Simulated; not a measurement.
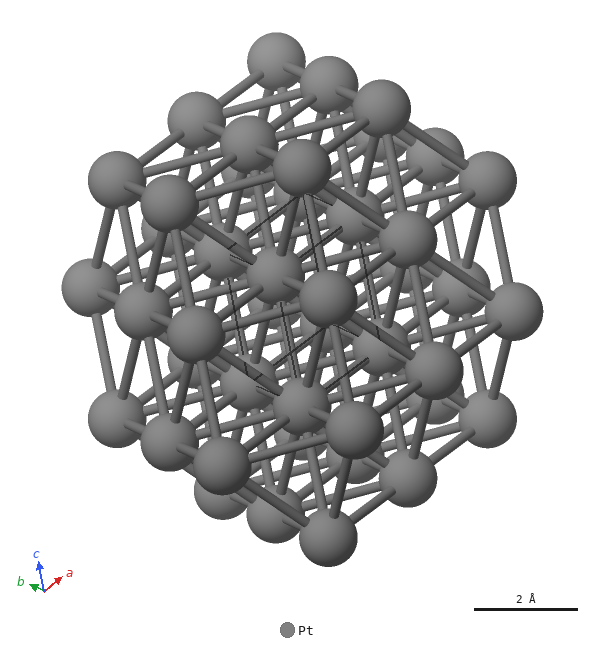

View slightly off an axis, drawn as a ball-and-stick model. One simulation cell is framed, with atoms on its boundary repeated. Atoms of adjacent cells appear where they bond to atoms in the box.

Input for the calculation:
```yaml
crystal:
  lattice:
    - [0.0, 1.9383464529, 1.9383464529]
    - [1.9383464529, 0.0, 1.9383464529]
    - [1.9383464529, 1.9383464529, 0.0]
  atoms:
    - { symbol: Pt, position: [0.0, 0.0, 0.0] }
basis:
  ecutwfc: 420
kpoints:
  mp_grid: { grid: [20, 20, 20] }
hamiltonian:
  xc: lda
scf:
  occupations: { method: fermi_dirac, width: 0.15 }
output:
  forces: true
  stress: true
  eigenvalues: true
elastic:
  mode: relaxed_ion
  amplitude: 0.005
```
Run as:
```sh
dft run input.yaml --threads 1 --pin off --max-ram 3072MiB --backend cpu --events-out ev --progress --plain --runs-dir out
```

Setup: DFT LDA, scalar-relativistic, plane waves, PAW; 420 eV cutoff, a 20×20×20 sampling of the Brillouin zone, Fermi-Dirac smearing of 0.15 eV, no spin polarisation.

**Metal or not?**

A metal: bands cross the Fermi level.

**What is the pressure at this volume?**

The computed pressure is 5.0 GPa (compressed: it would expand).

The structure was taken from a measured structure from the Crystallography Open Database. The cell was then strained or its atoms displaced on purpose. It went into a calculation with the program.

At this level of theory the cell isn't at rest (compressed, at 5 GPa), so its distances can differ from those at equilibrium, the more so the softer the solid.

The LDA elastic-constant run behind this took 87 s on one thread of Intel Xeon at 2.7 GHz, with a peak memory of 0.53 GiB. The host was shared, so the time is rough. The program was a development build.
